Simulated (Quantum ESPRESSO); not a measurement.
# MnO2: magnetism against biaxial strain

Aim: follow moments and order energies of MnO2 with biaxial strain.

Program: Quantum ESPRESSO 7.5. Level of theory: PBE with U = 2.4 eV on Mn d (ortho-atomic projectors); plane waves with GBRV 1.5 PBE potentials, no spin-orbit coupling. Results are calculated unless marked as measured.

### 1. The structure

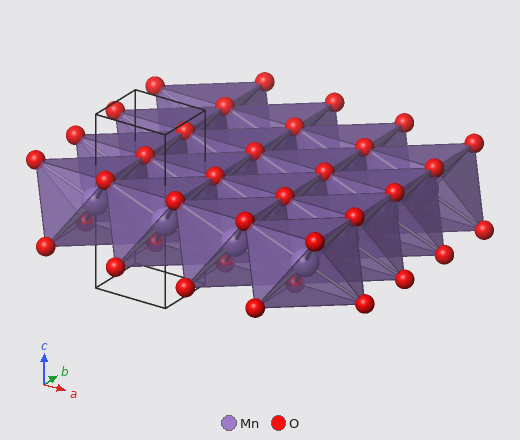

The cell as given, slightly off an axis (manganese light purple, oxygen red). 3×3×1 cells are drawn. Some periodic images of atoms are drawn too.

The cell comes from Materials Project 2023-11-01, a database of computed structures, and need not be the stable phase.

### 2. Biaxial 0.94, ferro +

Lengths in the Cartesian xy plane scale by the factor; z is kept. Atoms keep their fractional places. Seeded atoms are those given a starting moment.

pw.in reads:

```
&CONTROL
  calculation = 'scf'
  prefix = 'pwscf'
  outdir = './tmp'
  pseudo_dir = './pseudo'
  disk_io = 'nowf'
  tprnfor = .true.
  tstress = .true.
/
&SYSTEM
  ibrav = 0
  celldm(1) = 8
  nat = 3
  ntyp = 2
  ecutwfc = 40
  ecutrho = 280
  nbnd = 23
  occupations = 'smearing'
  smearing = 'fd'
  degauss = 0.00734986
  nspin = 2
  starting_magnetization(1) = 0.3
  starting_magnetization(2) = 0
/
&ELECTRONS
  conv_thr = 6d-09
  electron_maxstep = 150
  mixing_beta = 0.3
/
ATOMIC_SPECIES
Mn     54.9380 mn_pbe_v1.5.uspp.F.UPF
O      15.9990 o_pbe_v1.2.uspp.F.UPF
CELL_PARAMETERS alat
   0.6342826737091    0.0000000000000    0.0000000000000
  -0.3171413368546    0.5493049086292    0.0000000000000
   0.0000000000000    0.0000000000000    1.0869170960348
ATOMIC_POSITIONS crystal
Mn      0.0000000000    0.0000000000    0.5000000000
O       0.6666666700    0.3333333300    0.2937074300
O       0.3333333300    0.6666666700    0.7062925700
K_POINTS automatic
8 8 8 0 0 0
HUBBARD {ortho-atomic}
U Mn-3d 2.4000
```

Command:

```console
$ OMP_NUM_THREADS=1 mpirun -n 2 pw.x -nk 2 -in pw.in > pw.out
```

What it wrote:

```text
Program PWSCF v.7.5 starts

     Message from routine setup:
     using ibrav=0 with symmetry is DISCOURAGED, use correct ibrav instead

     K-points division:     npool     =       2
     Subspace diagonalization in iterative solution of the eigenvalue problem:

     bravais-lattice index     =            0
     lattice parameter (alat)  =       8.0000  a.u.
     unit-cell volume          =     193.8933 (a.u.)^3
     number of atoms/cell      =            3
     number of atomic types    =            2
     number of electrons       =        27.00
     number of Kohn-Sham states=           23
     kinetic-energy cutoff     =      40.0000  Ry
     charge density cutoff     =     280.0000  Ry
     scf convergence threshold =      6.0E-09
     mixing beta               =       0.3000
     number of iterations used =            8  plain     mixing
     Exchange-correlation= SLA  PW   PBE  PBE
                           (   1   4   3   4   0   0   0)
     Hubbard projectors: ortho-atomic
     Hubbard parameters of DFT+U (Dudarev formulation) in eV:
     U(Mn-3d) =  2.4000

     Internal variables: lda_plus_u =T, lda_plus_u_kind = 0

     Internal variables: orbital_resolved =F, hub_pot_fix =F, apply_U = F

     celldm(1)=   8.000000  celldm(2)=   0.000000  celldm(3)=   0.000000
     celldm(4)=   0.000000  celldm(5)=   0.000000  celldm(6)=   0.000000

     crystal axes: (cart. coord. in units of alat)
               a(1) = (   0.634283   0.000000   0.000000 )
               a(2) = (  -0.317141   0.549305   0.000000 )
               a(3) = (   0.000000   0.000000   1.086917 )

     reciprocal axes: (cart. coord. in units 2 pi/alat)
               b(1) = (  1.576584  0.910241 -0.000000 )
               b(2) = (  0.000000  1.820483  0.000000 )
               b(3) = (  0.000000 -0.000000  0.920033 )

     PseudoPot. # 1 for Mn read from file:
     mn_pbe_v1.5.uspp.F.UPF
     Pseudo is Ultrasoft + core correction, Zval = 15.0

     PseudoPot. # 2 for O  read from file:
     o_pbe_v1.2.uspp.F.UPF
     Pseudo is Ultrasoft + core correction, Zval =  6.0

     atomic species   valence    mass     pseudopotential
     Mn               15.00    54.93800     Mn( 1.00)
     O                 6.00    15.99900     O ( 1.00)

     Starting magnetic structure
     atomic species   magnetization
     Mn              0.300
     O               0.000

     12 Sym. Ops., with inversion, found

   Cartesian axes

     site n.     atom                  positions (alat units)
         1        Mn     tau(   1) = (   0.0000000   0.0000000   0.5434585  )
         2        O      tau(   2) = (   0.3171413   0.1831016   0.3192356  )
         3        O      tau(   3) = (  -0.0000000   0.3662033   0.7676815  )

     number of k points=    65  Fermi-Dirac smearing, width (Ry)=  0.0073
                       cart. coord. in units 2pi/alat
        k(    1) = (   0.0000000   0.0000000   0.0000000), wk =   0.0019531
        k(    2) = (   0.0000000   0.0000000   0.1150042), wk =   0.0039062
        k(    3) = (   0.0000000   0.0000000   0.2300083), wk =   0.0039062
        k(    4) = (   0.0000000   0.0000000   0.3450125), wk =   0.0039062
        k(    5) = (   0.0000000   0.0000000  -0.4600167), wk =   0.0019531
        [... 60 further k-points ...]

     Dense  grid:    15389 G-vectors     FFT dimensions: (  27,  27,  48)

     Smooth grid:     6605 G-vectors     FFT dimensions: (  24,  24,  36)

     Check: negative core charge=   -0.000044
     Generating pointlists ...
     new r_m :   0.1771 (alat units)  1.4170 (a.u.) for type    1
     new r_m :   0.1771 (alat units)  1.4170 (a.u.) for type    2

     Initial potential from superposition of free atoms

     starting charge      26.4999, renormalised to      27.0000

     STARTING HUBBARD OCCUPATIONS:

     =================== HUBBARD OCCUPATIONS ===================
     ------------------------ ATOM    1 ------------------------
     Tr[ns(  1)] (up, down, total) =   5.00000  0.00000  5.00000
     Atomic magnetic moment for atom   1 =   5.00000
     [... lines left out ...]
     Number of occupied Hubbard levels =    5.0000

     Atomic wfc used for Hubbard projectors are orthogonalized

     Starting wfcs are   21 randomized atomic wfcs +    2 random wfcs

     Self-consistent Calculation

     iteration #  1     ecut=    40.00 Ry     beta= 0.30
     Davidson diagonalization with overlap
     ethr =  1.00E-02,  avg # of iterations =  4.9

     =================== HUBBARD OCCUPATIONS ===================
     ------------------------ ATOM    1 ------------------------
     Tr[ns(  1)] (up, down, total) =   3.59715  0.49093  4.08808
     Atomic magnetic moment for atom   1 =   3.10622
     [... lines left out ...]
     Number of occupied Hubbard levels =    4.0881

     total energy              =    -275.21784907 Ry
     estimated scf accuracy    <       2.03784273 Ry

     total magnetization       =     3.00 Bohr mag/cell
     absolute magnetization    =     3.25 Bohr mag/cell

     iteration #  2     ecut=    40.00 Ry     beta= 0.30
     Davidson diagonalization with overlap
     ethr =  7.55E-03,  avg # of iterations =  1.5

     total energy              =    -275.60542678 Ry
     estimated scf accuracy    <       0.43948958 Ry

     total magnetization       =     3.00 Bohr mag/cell
     absolute magnetization    =     3.16 Bohr mag/cell

     [... further iterations left out ...]

     iteration # 13     ecut=    40.00 Ry     beta= 0.30
     Davidson diagonalization with overlap
     ethr =  9.88E-11,  avg # of iterations =  2.0

     negative rho (up, down):  0.000E+00 9.071E-05

     total energy              =    -275.70580559 Ry
     estimated scf accuracy    <       0.00000004 Ry

     total magnetization       =     3.00 Bohr mag/cell
     absolute magnetization    =     3.05 Bohr mag/cell

     iteration # 14     ecut=    40.00 Ry     beta= 0.30
     Davidson diagonalization with overlap
     ethr =  9.88E-11,  avg # of iterations =  1.5

     negative rho (up, down):  0.000E+00 9.067E-05

     Magnetic moment per site  (integrated on atomic sphere of radius R)
     atom   1 (R=0.177)  charge= 11.5288  magn=  2.4558
     atom   2 (R=0.177)  charge=  5.1234  magn=  0.0480
     atom   3 (R=0.177)  charge=  5.1234  magn=  0.0480

     End of self-consistent calculation

     =================== HUBBARD OCCUPATIONS ===================
     ------------------------ ATOM    1 ------------------------
     Tr[ns(  1)] (up, down, total) =   3.98929  1.15097  5.14026
     Atomic magnetic moment for atom   1 =   2.83832
     [... lines left out ...]
     Number of occupied Hubbard levels =    5.1403

     Number of k-points >= 100: set verbosity='high' to print the bands.

     the Fermi energy is    10.3470 ev

!    total energy              =    -275.70580568 Ry
     estimated scf accuracy    <          2.2E-10 Ry
     smearing contrib. (-TS)   =      -0.00000196 Ry
     internal energy E=F+TS    =    -275.70580373 Ry

     The total energy is F=E-TS. E is the sum of the following terms:
     one-electron contribution =    -193.50624591 Ry
     hartree contribution      =     109.68250471 Ry
     xc contribution           =     -41.39201959 Ry
     ewald contribution        =    -150.60965355 Ry
     Hubbard energy            =       0.11961061 Ry

     total magnetization       =     3.00 Bohr mag/cell
     absolute magnetization    =     3.05 Bohr mag/cell

     convergence has been achieved in  14 iterations

     negative rho (up, down):  0.000E+00 9.067E-05

     Forces acting on atoms (cartesian axes, Ry/au):

     atom    1 type  1   force =     0.00000000    0.00000000    0.00000000
     atom    2 type  2   force =     0.00000000    0.00000000   -0.09427667
     atom    3 type  2   force =     0.00000000    0.00000000    0.09427667

     Total force =     0.133327     Total SCF correction =     0.000032

     Computing stress (Cartesian axis) and pressure

     negative rho (up, down):  0.000E+00 9.067E-05
          total   stress  (Ry/bohr**3)                   (kbar)     P=      480.13
   0.00391854   0.00000000  -0.00000000          576.44        0.00       -0.00
   0.00000000   0.00391854  -0.00000000            0.00      576.44       -0.00
   0.00000000   0.00000000   0.00195452            0.00        0.00      287.52

=------------------------------------------------------------------------------=
   JOB DONE.
=------------------------------------------------------------------------------=
```

It took 26 s on 2 MPI ranks of Arm Neoverse V2, shared host; peak memory 0.21 GiB.

Spin moment in the atom's sphere by atom:

```csv
atom,spin moment in the atom's sphere (μB)
Mn1,2.46
O2,0.05
O3,0.05
```

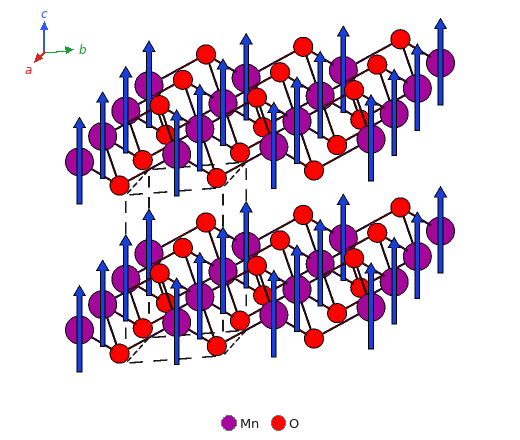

Spin moment in the atom's sphere as arrows, the longest 2.46 μB. Up and down stand for the sign. Arrows give size and sign along the axis of quantisation, drawn up and down the page. 3×3×2 cells are drawn. Some periodic images of atoms are drawn too.

Numbers from this step:

| Property | Result |
| --- | --- |
| smearing term TS | 2.66e-5 eV |
| pressure | 48.01 GPa |
| magnetization | 3 μB |
| absolute magnetization | 3.045 μB |
| final state | ferromagnetic |

### 3. Biaxial 0.94, no spin polarisation

Changes to pw.in since step 2:

```diff
@@ -16,3 +16,3 @@
   ecutrho = 280
-  nbnd = 23
+  nbnd = 21
   occupations = 'smearing'
@@ -20,5 +20,2 @@
   degauss = 0.00734986
-  nspin = 2
-  starting_magnetization(1) = 0.3
-  starting_magnetization(2) = 0
 /
```

What it wrote:

```text
     [... lines left out ...]
Program PWSCF v.7.5 starts
     [... lines left out ...]
     number of atoms/cell      =            3
     [... lines left out ...]
     number of electrons       =        27.00
     number of Kohn-Sham states=           21
     kinetic-energy cutoff     =      40.0000  Ry
     charge density cutoff     =     280.0000  Ry
     scf convergence threshold =      6.0E-09
     [... lines left out ...]
     12 Sym. Ops., with inversion, found
     [... lines left out ...]
     number of k points=    65  Fermi-Dirac smearing, width (Ry)=  0.0073
     [... lines left out ...]
     iteration # 14     ecut=    40.00 Ry     beta= 0.30
     [... lines left out ...]
     Tr[ns(  1)] =   5.38605
     [... lines left out ...]
     the Fermi energy is     9.9682 ev
!    total energy              =    -275.56532195 Ry
     estimated scf accuracy    <          3.4E-09 Ry
     smearing contrib. (-TS)   =      -0.00867483 Ry
     [... lines left out ...]
     convergence has been achieved in  14 iterations
     [... lines left out ...]
     Total force =     0.123309     Total SCF correction =     0.000079
     [... lines left out ...]
          total   stress  (Ry/bohr**3)                   (kbar)     P=      318.35
     [... lines left out ...]
```

Run time: 12 s. Hardware: 2 MPI ranks; peak memory 0.18 GiB.

Read from the output:

| Item | Value |
| --- | --- |
| smearing term TS | 0.1180 eV |
| pressure | 31.84 GPa |
| final state | non-magnetic (no spin polarisation) |

### 4. Biaxial 1.06, ferro +

Changes to pw.in since step 3:

```diff
@@ -16,3 +16,3 @@
   ecutrho = 280
-  nbnd = 21
+  nbnd = 23
   occupations = 'smearing'
@@ -20,2 +20,5 @@
   degauss = 0.00734986
+  nspin = 2
+  starting_magnetization(1) = 0.3
+  starting_magnetization(2) = 0
 /
@@ -30,4 +33,4 @@
 CELL_PARAMETERS alat
-   0.6342826737091    0.0000000000000    0.0000000000000
-  -0.3171413368546    0.5493049086292    0.0000000000000
+   0.7152549299253    0.0000000000000    0.0000000000000
+  -0.3576274649627    0.6194289395171    0.0000000000000
    0.0000000000000    0.0000000000000    1.0869170960348
```

What it wrote:

```text
     [... lines left out ...]
Program PWSCF v.7.5 starts
     [... lines left out ...]
     number of atoms/cell      =            3
     [... lines left out ...]
     number of electrons       =        27.00
     number of Kohn-Sham states=           23
     kinetic-energy cutoff     =      40.0000  Ry
     charge density cutoff     =     280.0000  Ry
     scf convergence threshold =      6.0E-09
     [... lines left out ...]
     12 Sym. Ops., with inversion, found
     [... lines left out ...]
     number of k points=    65  Fermi-Dirac smearing, width (Ry)=  0.0073
     [... lines left out ...]
     iteration # 15     ecut=    40.00 Ry     beta= 0.30
     [... lines left out ...]
     Magnetic moment per site  (integrated on atomic sphere of radius R)
     atom   1 (R=0.194)  charge= 11.9152  magn=  2.9564
     atom   2 (R=0.194)  charge=  5.3771  magn= -0.1727
     atom   3 (R=0.194)  charge=  5.3771  magn= -0.1727
     [... lines left out ...]
     Tr[ns(  1)] (up, down, total) =   4.17697  0.84486  5.02183
     [... lines left out ...]
     the Fermi energy is     6.5659 ev
!    total energy              =    -275.75239760 Ry
     estimated scf accuracy    <          2.3E-10 Ry
     smearing contrib. (-TS)   =      -0.00002661 Ry
     [... lines left out ...]
     total magnetization       =     3.00 Bohr mag/cell
     absolute magnetization    =     3.76 Bohr mag/cell
     convergence has been achieved in  15 iterations
     [... lines left out ...]
     Total force =     0.039174     Total SCF correction =     0.000016
     [... lines left out ...]
          total   stress  (Ry/bohr**3)                   (kbar)     P=     -118.62
     [... lines left out ...]
```

Elapsed: 31 s, on 2 MPI ranks; peak memory 0.24 GiB; 63 s of CPU time.

Numbers from this step:

| Quantity | Value |
| --- | --- |
| smearing term TS | 3.62e-4 eV |
| pressure | -11.86 GPa |
| magnetization | 3 μB |
| absolute magnetization | 3.763 μB |
| final state | ferromagnetic |
| largest moment | 2.956 μB |

### 5. The series

The runs not shown differ from these in the moved quantity alone.

States, by row:

```csv
biaxial,ferro +,no spin polarisation
0.94,ferromagnetic,non-magnetic
0.96,ferromagnetic,non-magnetic
0.98,ferromagnetic,non-magnetic
1,ferromagnetic,non-magnetic
1.02,ferromagnetic,non-magnetic
1.04,ferromagnetic,non-magnetic
1.06,ferromagnetic,non-magnetic
```

The largest site moment, ferro + by biaxial:

```csv
biaxial (factor),"largest site moment, ferro + (μB)"
0.9400,2.46
0.9600,2.53
0.9800,2.60
1.0000,2.68
1.0200,2.77
1.0400,2.86
1.0600,2.96
```

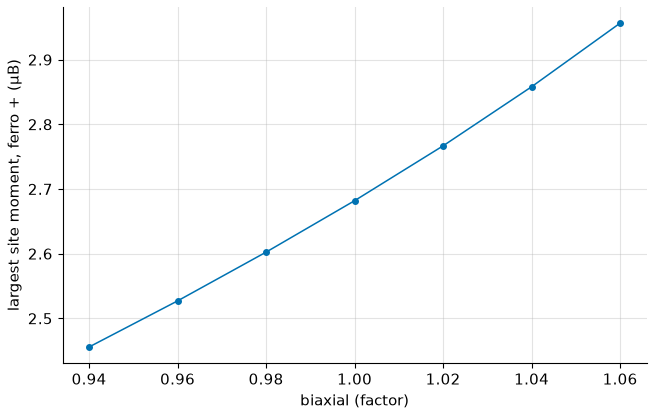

Largest site moment, ferro + against biaxial.

Table of energy less that of the parallel start, no spin polarisation by biaxial:

```csv
biaxial (factor),"energy less that of the parallel start, no spin polarisation (meV a seeded atom)"
0.9400,1911
0.9600,2078
0.9800,2230
1.0000,2370
1.0200,2500
1.0400,2623
1.0600,2742
```

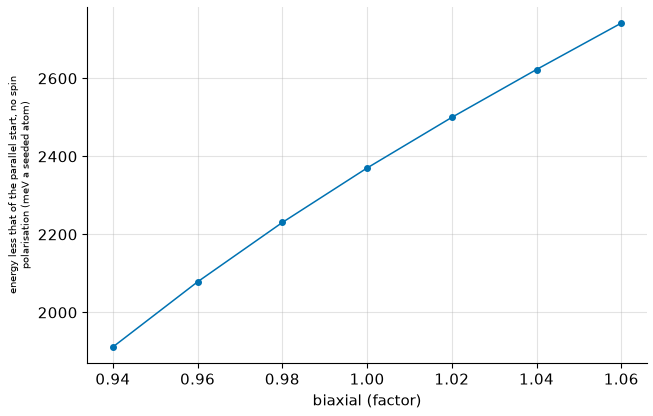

Energy less that of the parallel start, no spin polarisation, plotted against biaxial.

Table of energy over the lowest by biaxial; values in meV an atom:

```csv
biaxial (factor),ferro +,no spin polarisation
0.9400,259,897
0.9600,136,829
0.9800,55.8,799
1.0000,12.4,802
1.0200,0,833
1.0400,13.5,888
1.0600,48.1,962
```

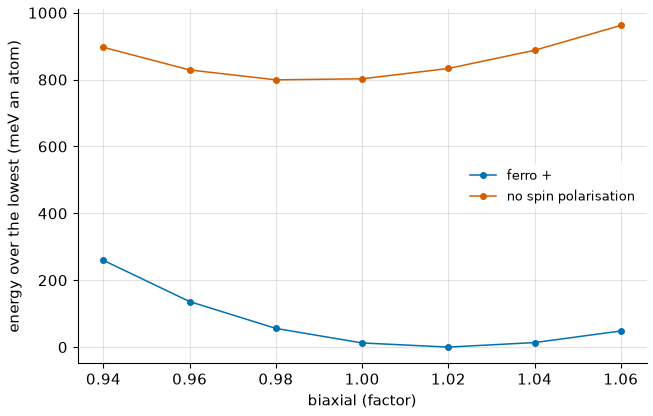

Energy over the lowest against biaxial.

### 6. Summary of results

- moment, parallel start: 2.46 to 2.96 μB
- states met from these starts: ferromagnetic

**Reading.** The moment of the parallel start goes from 2.46 μB at 0.94 to 2.96 μB at 1.06. The net moment of the cell goes from 3 to 3 μB. The radius of the spheres follows the nearest distance, so part of the change of the site moments is the spheres'. Only a parallel start was run beside the spinless one, so opposed or spiral orders, which may lie lower, are not probed. Energies are free energies at an electronic temperature of 1160 K, which lowers moments and differences where the moments are itinerant.

[Logs and program files are shortened in this print: banners, set-up blocks, solver, clock and traceback lines can be left out without a mark of their own.]

[Logs are printed without paths, hosts, clocks, repeated set-up lines and the standing remarks that a program may print on its own settings, such as how far it seeks lower states.]

[Hosts, paths, dates, database ids (printed as entryN), source tags and the programs' standing remarks are cut or masked in the printed files.]

[Where a cell is said to come from a database of computed structures, the database is the Materials Project.]
